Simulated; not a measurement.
# AlN (P6_3mc): V_N, q = +1, part 2 of 3

How does the lattice of AlN (P6_3mc) respond to V_N at charge +1, and which states lie at the filling edge? The model is a cell of 72 host atoms with 1 N taken out.

Plane-wave PAW DFT, r2SCAN; relaxation and single points of a defect supercell at fixed charge in a uniform background.

So far: Starting point; Relaxation, r2SCAN.

### 2. Relaxation, r2SCAN (continued)

Level of this step: plane-wave PAW DFT, r2SCAN; relaxation of all atoms of a defect supercell at fixed charge in a uniform background; PAW set soft_1.

The steps of the relaxation:

| step | energy less that of the first step (eV) | largest force component (eV/Å) |
| --- | --- | --- |
| 1 | 0.0000 | 1.9259 |
| 2 | -1.6636 | 1.1322 |
| 3 | -2.3021 | 0.0713 |
| 4 | -2.3052 | 0.0488 |
| 5 | -2.3055 | 0.0124 |

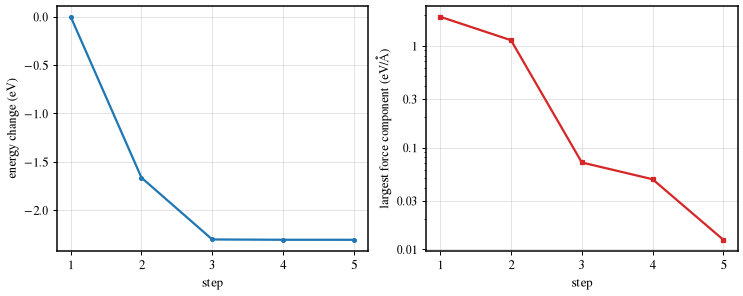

Energy and largest force along the relaxation.

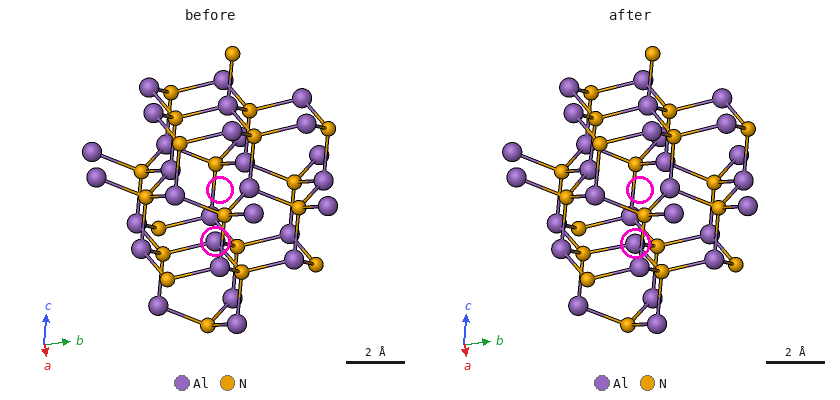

Before and after: the atoms that start within 5 Å of the centre. Al33, which moves most, is ringed if it is among them. A ring with no atom in it marks the empty centre.

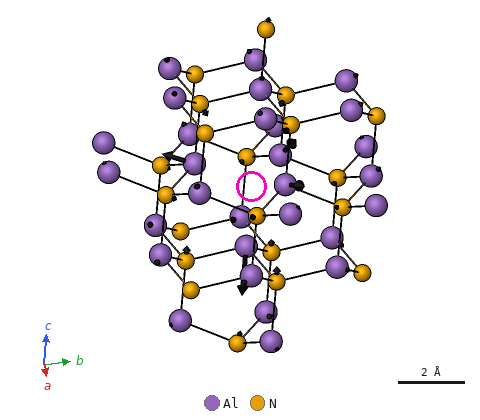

Displacements in the relaxation from the typed sites near the centre, exaggerated, the mean shift taken out; the longest in the cell stands for 0.08 Å. A ring marks the centre wherever it is empty.

The atoms that moved most (Å, from the sites as typed, ahead of the random displacement, the mean shift of all atoms taken out):

| atom | dx | dy | dz | length |
| --- | --- | --- | --- | --- |
| Al33 | -0.001 | 0.000 | -0.084 | 0.084 |
| Al57 | 0.041 | 0.025 | 0.012 | 0.050 |
| Al26 | -0.001 | -0.048 | 0.011 | 0.049 |
| Al34 | -0.040 | 0.023 | 0.014 | 0.048 |
| N59 | 0.000 | -0.001 | 0.018 | 0.018 |
| N28 | 0.001 | 0.000 | 0.017 | 0.017 |
| N32 | 0.001 | 0.009 | -0.012 | 0.015 |
| N63 | -0.007 | -0.005 | -0.012 | 0.015 |

The largest force component ends at 0.0124 eV/Å, within the tolerance of 0.02 eV/Å. The energy fell by 2.31 eV, counted from the randomly displaced start.

Neighbours of the ideal centre at the end:

| atom | distance (Å) |
| --- | --- |
| Al26 | 1.932 |
| Al57 | 1.938 |
| Al34 | 1.944 |
| Al33 | 1.980 |
| N28 | 3.048 |
| N59 | 3.050 |
| N32 | 3.052 |
| N63 | 3.056 |
| N35 | 3.057 |
| N39 | 3.061 |
| N27 | 3.090 |
| Al36 | 3.093 |
| N58 | 3.093 |
| N3 | 3.098 |
| N66 | 3.104 |
| N11 | 3.104 |

### 3. Single point

The relaxed structure is kept and the sampling changed to a 2×2×2 shifted mesh. This run also reports how far each state near the gap is spread.

The sampling is now a 2×2×2 shifted mesh.

Contents of qp1.point/input.yaml:

```yaml
crystal:
  checkpoint: "../qp1.relax.run"
  host: checkpoint
total_charge: 1
basis:
  ecutwfc: 500
  xc_grid: 2
hamiltonian:
  xc: r2scan
  pseudopotentials: { kind: paw, paw: { folder: soft_1 } }
kpoints:
  mp_grid: { grid: [2, 2, 2], shift: [0.5, 0.5, 0.5] }
scf:
  occupations: { method: fermi_dirac, width: 0.01 }
  max_iter: 60
output:
  forces: true
  eigenvalues: true
  charged_corrections:
    epsilon: [4.49, 4.49, 4.72]
    static_epsilon: [8.15, 8.15, 9.65]
    defect_position: [0.555556, 0.444444, 0.440398]
  eigenstates: { localisation: true }
  populations: true
  band_densities: [{ bands: [v1, v1] }, { bands: [c1, c1] }]
  write_density: true
  write_potential: true
  volumetric_format: npy
checkpoint:
  read: "../qp1.relax.run"
  write: "../qp1.point.run"
  compress: false
  write_wavefunctions: false
  write_every: 100000
```

On the command line:

```
$ dft run input.yaml --threads 4 --pin off --max-ram 7536MiB --backend cpu --events-out ev --progress --plain --runs-dir out
```

Numbers of over 12 decimals in the logs are rounded to 6 here.

Output:

```text
[...]
crystal.checkpoint: the structure is that of <dir>, a `relax` run, at its step 5: its result, under r2scan at a charge of 1 e; 71 atoms read, 0 with a starting moment; crystal.structure_sha256 for this input is
[...]
Crystal: 71 atoms, lattice volume = 748.907 Å³
Basis set: ecut = 500 eV, 18913 PW (Γ), exchange–correlation on 144×144×150 points (8 copies of the dense FFT grid, shifted against one another)
Bands: 212, of which v1, the nominal top of the filled ones, is band 141 counted from 1 (140 counted from 0)
Symmetry: 1 space group operations
[...]
k-points: 4 of 8 (time reversal used)
[...]
SCF iter   6: F=-33044.858889 eV  HF=-33044.858889 eV  |F-HF|=1.02e-9  |Δ(HF+E_count)|=   1.38e-7  Δρ=3.32e-6  dr2=7.54e-8  dr2_τ=6.63e-9  ethr=3.55e-11  ⟨swp⟩=11.8  Hψ=5886  notcnv=0
SCF 1 converged in 6 iterations: F = -33044.858889 eV  dr2 = 7.54e-8
[...]
SCF converged after 6 iterations
Free energy (F): -33044.858889 eV
[...]
Internal energy: -33044.858889 eV  (E = F + TS)
E sigma→0 (E₀):  -33044.858889 eV
Fermi energy:    9.240277 eV
[...]
--- Forces (eV/Å), atoms counted from 1 ---
  atom   1  Al     0.02840142    -0.00707389    -0.05059744
  atom   2  Al    -0.04558615     0.03953864    -0.01904563
  [... 23 atoms left out ...]
  atom  26  Al     0.02624721     0.00870047     0.02450579
  [... 1 atom left out ...]
  atom  28  N     -0.03086360     0.02052531    -0.00696290
  [... 3 atoms left out ...]
  atom  32  N     -0.02583736     0.00571984     0.04063521
  atom  33  Al     0.02918802    -0.01954188    -0.03125851
  atom  34  Al    -0.02390080     0.01000448    -0.01809364
  atom  35  N     -0.03021927     0.02324905     0.02357708
  [... 3 atoms left out ...]
  atom  39  N     -0.03291489     0.02227405     0.01865768
  [... 17 atoms left out ...]
  atom  57  Al     0.00585520    -0.02586136     0.01811596
  [... 1 atom left out ...]
  atom  59  N     -0.02621390     0.01919335    -0.00965719
  [... 3 atoms left out ...]
  atom  63  N     -0.01858223     0.02327713     0.03334170
  [... 8 atoms left out ...]
  max |Σ_I F_I| component: 1.54e-2 eV/Å
[...]
F Makov-Payne    = n/a  (the rows are of the electrons' constant alone; dft place-levels tells what screens the charge)
[...]
--- Band table (eV) ---
[...]
[... further k-points left out ...]
--- Löwdin populations: 71 sites ---
  site symbol       q [e]
     0     Al      1.8536
     1     Al      1.8548
  [... 23 atoms left out ...]
    25     Al      2.0377
  [... 1 atom left out ...]
    27      N      6.0547
  [... 3 atoms left out ...]
    31      N      6.0522
    32     Al      2.0130
    33     Al      2.0414
    34      N      6.0553
  [... 3 atoms left out ...]
    38      N      6.0524
  [... 17 atoms left out ...]
    56     Al      2.0376
  [... 1 atom left out ...]
    58      N      6.0548
  [... 3 atoms left out ...]
    62      N      6.0523
  [... 8 atoms left out ...]
  spilling = 0.008414 (of n_electrons = 282.000000)
--- Band densities, each state counted as filled ---
  window                                       electrons  max residual (eV)  cut levels
  bands: [v1, v1]                               2.000000             2.1e-9           0
  bands: [c1, c1]                               2.000000             1.7e-4           0
```

Elapsed: 84 s, on 4 threads of Intel Xeon Platinum 8259CL at 2.50GHz (Skylake/Cascade Lake), shared host; peak memory 3.8 GiB.

In the SCF lines HF is the Harris–Foulkes energy and dr2 the Hartree energy of the density residual, in eV; the loop may stop once dr2 is under the threshold and the program's other checks hold. Hψ counts applications of the Hamiltonian.

Under r2SCAN at a 2×2×2 shifted mesh the largest force component on this structure is 0.07 eV/Å.

From eigenstates.tsv, first k-point; energies on the run's zero. The participation number counts the atoms that a state is spread over, of 71; bands count from 0.

| spin | band | energy (eV) | occupation | participation | largest share on | share |
| --- | --- | --- | --- | --- | --- | --- |
| both | 135 | 6.237 | 2.00 | 37.9 | N62 | 0.06 |
| both | 136 | 6.350 | 2.00 | 41.2 | N38 | 0.06 |
| both | 137 | 6.419 | 2.00 | 38.2 | N23 | 0.05 |
| both | 138 | 6.480 | 2.00 | 37.0 | N23 | 0.05 |
| both | 139 | 6.571 | 2.00 | 39.1 | N54 | 0.05 |
| both | 140 | 7.280 | 2.00 | 13.3 | Al34 | 0.13 |
| both | 141 | 11.200 | 0.00 | 10.3 | Al57 | 0.19 |
| both | 142 | 11.402 | 0.00 | 11.6 | Al33 | 0.22 |
| both | 143 | 11.430 | 0.00 | 10.2 | Al34 | 0.21 |
| both | 144 | 12.803 | 0.00 | 66.3 | Al10 | 0.02 |
| both | 145 | 12.837 | 0.00 | 66.9 | Al57 | 0.02 |

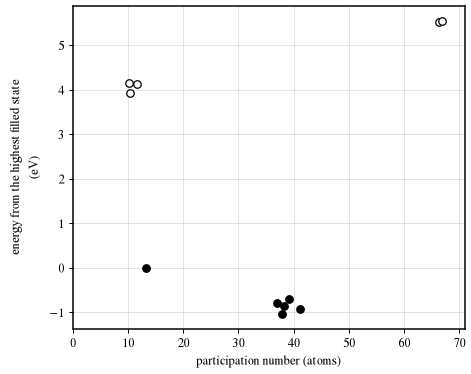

States next to the filling edge at the first k-point: energy against spread. Filled marks are occupied, open marks empty.

Under r2SCAN at the first k-point of a 2×2×2 shifted mesh, the highest filled state is spread over 13 of 71 atoms, and the lowest empty one, 3.92 eV above it, is spread over 10 of 71 atoms.

Valence electrons by atom (Löwdin), nearest atoms first, with the excess over far atoms of the same element, which can also hold differences between inequivalent host sites (the log counts sites from 0):

| atom | distance from the centre (Å) | electrons | excess |
| --- | --- | --- | --- |
| Al26 | 1.93 | 2.038 | 0.181 |
| Al57 | 1.94 | 2.038 | 0.181 |
| Al34 | 1.94 | 2.041 | 0.184 |
| Al33 | 1.98 | 2.013 | 0.156 |
| N28 | 3.05 | 6.055 | -0.007 |
| N59 | 3.05 | 6.055 | -0.007 |
| N32 | 3.05 | 6.052 | -0.009 |
| N63 | 3.06 | 6.052 | -0.009 |

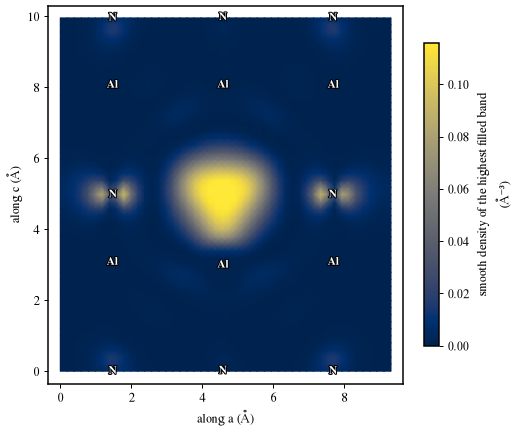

Smooth density of the highest filled band in the ac plane at fractional y = 0.444, through the centre, with atoms of Al and N within 0.45 Å of it.

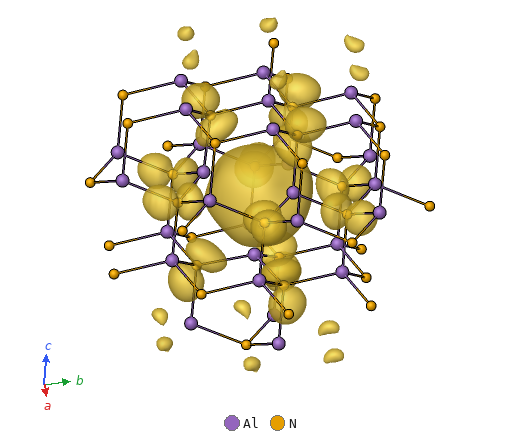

Surface of smooth density of the highest filled band = 0.01 Å⁻³, which holds about 70 % of the integral of its size. Atoms within 5.5 Å of the centre are drawn.

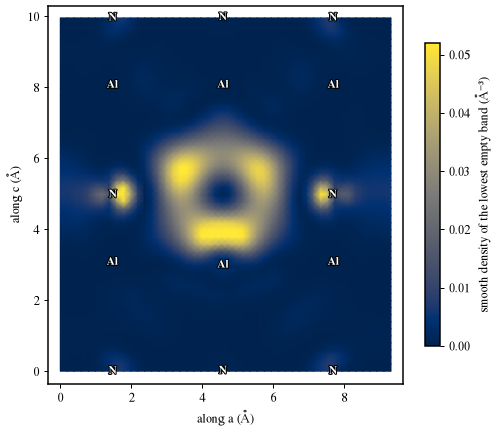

Smooth density of the lowest empty band in the ac plane at fractional y = 0.444, through the centre, with atoms of Al and N within 0.45 Å of it.

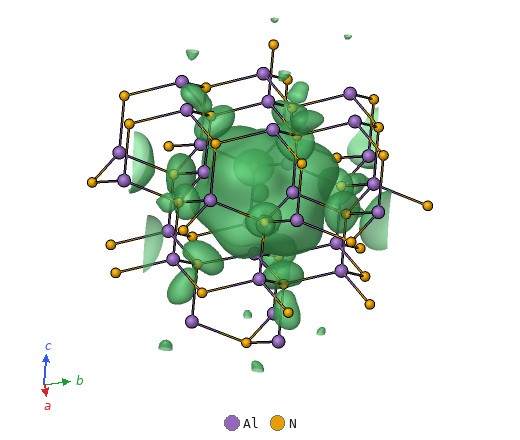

Surface of smooth density of the lowest empty band = 0.0078 Å⁻³, which holds about 70 % of the integral of its size. Atoms within 5.5 Å of the centre are drawn.

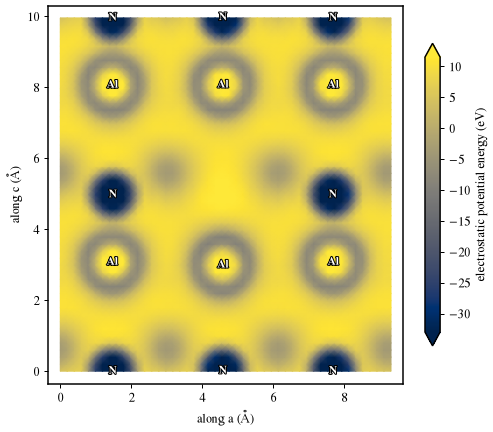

Electrostatic potential energy in the ac plane at fractional y = 0.444, through the centre, with atoms of Al and N within 0.45 Å of it. With pseudopotentials it is smooth inside the atoms' cores, unlike the true potential.

(Continued in part 3 of 3.)

[Logs are printed without paths, hosts, clocks, repeated set-up lines and the standing remarks that a program may print on its own settings, such as how far it seeks lower states.]

[Hosts, paths, dates, database ids (printed as entryN), source tags and the programs' standing remarks are cut or masked in the printed files.]

[A defect's name tells the site on which it was built; relaxed atoms can leave that site.]

[For some hosts the program warned that the k-mesh of the response run may be too coarse for force constants and the static dielectric constant; such warnings are not shown here.]
